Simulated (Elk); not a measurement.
# Does CaMn2Bi2 carry moments in Elk?

Aim: find out whether CaMn2Bi2 carries moments when they start parallel, and what they gain.

Calculated with Elk 11.2.3 (patched build); PBE; all-electron APW+lo, Dirac cores, scalar-relativistic bands.

The experiments to compare with:

For CaMn2Bi2, trigonal CaAl2Si2-type (bulk crystal), “Metallic behavior induced by potassium doping of the trigonal antiferromagnetic insulator EuMn2As2” (2016, arxiv:1606.03969) quotes earlier work: moment (ordered moment per Mn) 3.85 μB [literature value compiled in a comparison table].

Most raw output is cut from this account.

### 1. Starting point

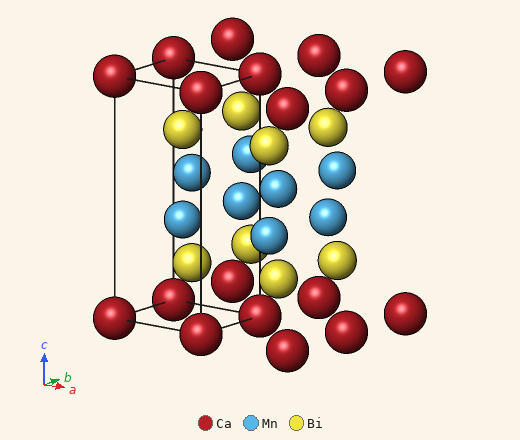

Start, viewed slightly off an axis; calcium red, manganese blue, bismuth yellow. 2×2×1 cells are drawn. Some periodic images of atoms are drawn too.

The cell comes from a database of computed structures and need not be the stable phase.

### 2. Order 1, typed as ferro ++

Parallel moments need no larger cell; this start tests for a ferromagnetic state only.

The last three numbers of an atom's line are a seed field in its sphere. It points against the wanted moment and shrinks by the factor reducebf each loop.

elk.in reads:

```
tasks
  0
  33
  73

xctype
  20

rgkmax
  7.0

nempty
  12

swidth
  0.001837

reducebf
  0.5

epsengy
  1e-05

maxscl
  100

lmaxi
  3

spinpol
  .true.

sppath
  './'

avec
  8.74259464992 0.00000000000 0.00000000000
  -4.37129732505 7.57130906197 0.00000000000
  0.00000000000 0.00000000000 14.60530015420

atoms
  3
  'Ca.in'
  1
  0.0000000000 0.0000000000 0.0000000000   0.000000 0.000000 0.000000
  'Mn.in'
  2
  0.6666666700 0.3333333300 0.6207350000   0.000000 0.000000 -0.175000
  0.3333333300 0.6666666700 0.3792650000   0.000000 0.000000 -0.175000
  'Bi.in'
  2
  0.6666666700 0.3333333300 0.2488090000   0.000000 0.000000 0.000000
  0.3333333300 0.6666666700 0.7511910000   0.000000 0.000000 0.000000

ngridk
  8 8 4

plot3d
  0 0 0
  1 0 0
  0 1 0
  0 0 1
  24 24 39
```

On the command line:

```console
> OMP_NUM_THREADS=4 elk
```

It took 11 min on 4 threads of Arm Neoverse N1, shared host; peak memory 0.63 GiB.

Spin moment in the muffin-tin sphere by atom:

```
atom  spin moment in the muffin-tin sphere (μB)
 Ca1                                       0.04
 Mn2                                       4.13
 Mn3                                       4.13
 Bi4                                      -0.01
 Bi5                                      -0.01
```

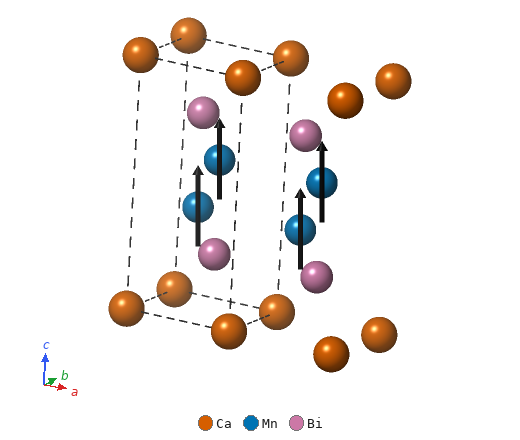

Spin moment in the muffin-tin sphere as arrows, the longest 4.13 μB. Up and down stand for the sign. Arrows give size and sign along the axis of quantisation, drawn up and down the page. 2×1×1 cells are drawn. Some periodic images of atoms are drawn too.

Read from the output:

```
density of states at the Fermi level : 4.214 states/eV/cell
moment between the spheres           : 0.8479 μB
magnetization                        : 9.120 μB
final state                          : ferromagnetic
```

After 26 cycles the largest moment stands at 4.13 μB.

### 3. Order 2, typed as no spin polarisation

A run without seeds gives the energy of the state without moments.

Edit elk.in of step 2 so:

```diff
@@ -2,4 +2,2 @@
   0
-  33
-  73
 
@@ -17,5 +15,2 @@
 
-reducebf
-  0.5
-
 epsengy
@@ -28,5 +23,2 @@
   3
-
-spinpol
-  .true.
 
@@ -47,4 +39,4 @@
   2
-  0.6666666700 0.3333333300 0.6207350000   0.000000 0.000000 -0.175000
-  0.3333333300 0.6666666700 0.3792650000   0.000000 0.000000 -0.175000
+  0.6666666700 0.3333333300 0.6207350000   0.000000 0.000000 0.000000
+  0.3333333300 0.6666666700 0.3792650000   0.000000 0.000000 0.000000
   'Bi.in'
@@ -56,8 +48 @@
   8 8 4
-
-plot3d
-  0 0 0
-  1 0 0
-  0 1 0
-  0 0 1
-  24 24 39
```

On the command line:

```console
> OMP_NUM_THREADS=4 elk
```

It took 70 s on 4 threads; peak memory 0.27 GiB.

This step gave:

- density of states at the Fermi level: 16.13 states/eV/cell
- final state: non-magnetic (no spin polarisation)

It lies 1607 meV a seeded atom over the first start.

### 4. Energies of the orders

These are free energies at a smearing of 0.05 eV, so its entropy term is in the differences. They are divided by the number of seeded atoms, so that cells of unlike size compare.

Orders:

```
               start    final state  typed order kept  energy over the lowest (meV a seeded atom)  largest sphere moment (μB)  net moment (μB a primitive cell)  DOS at the Fermi level (states/eV a primitive cell)  mesh matched  CPU time (s)
            ferro ++  ferromagnetic               yes                                           0                       4.131                              9.12                                                4.214           yes          2668
no spin polarisation   non-magnetic                 -                                        1607                           0                                 0                                                16.13           yes         261.4
```

### 5. Summary of results

```json
{
  "lower run": "with moments",
  "largest site moment": "4.13 μB",
  "energy gained by spin polarisation": "1607 meV a seeded atom"
}
```

**Reading.** The crystal holds moments, up to 4.13 μB, and gains 1607 meV a seeded atom by them. No antiferromagnetic order was tried, so the session says nothing on how the moments order. Computed site moments are spin alone, inside the muffin-tin sphere; measured ones also hold the orbital part and what lies outside the sphere, and fluctuations can lower them.

Calculation against experiment:

| quantity | measured | PBE |
| --- | --- | --- |
| moment (Mn) (μB) | 3.85 | 4.13 (+7.3 %) |

Measured values from arxiv:1606.03969 (2016).

Verdict: The moment is off by +7.3 %. No cell relaxation is part of this session.

[Logs and program files are shortened in this print: banners, set-up blocks, solver, clock and traceback lines can be left out without a mark of their own.]

[Logs are printed without paths, hosts, clocks, repeated set-up lines and the standing remarks that a program may print on its own settings, such as how far it seeks lower states.]

[Hosts, paths, dates, database ids (printed as entryN), source tags and the programs' standing remarks are cut or masked in the printed files.]

[Where a cell is said to come from a database of computed structures, the database is the Materials Project.]
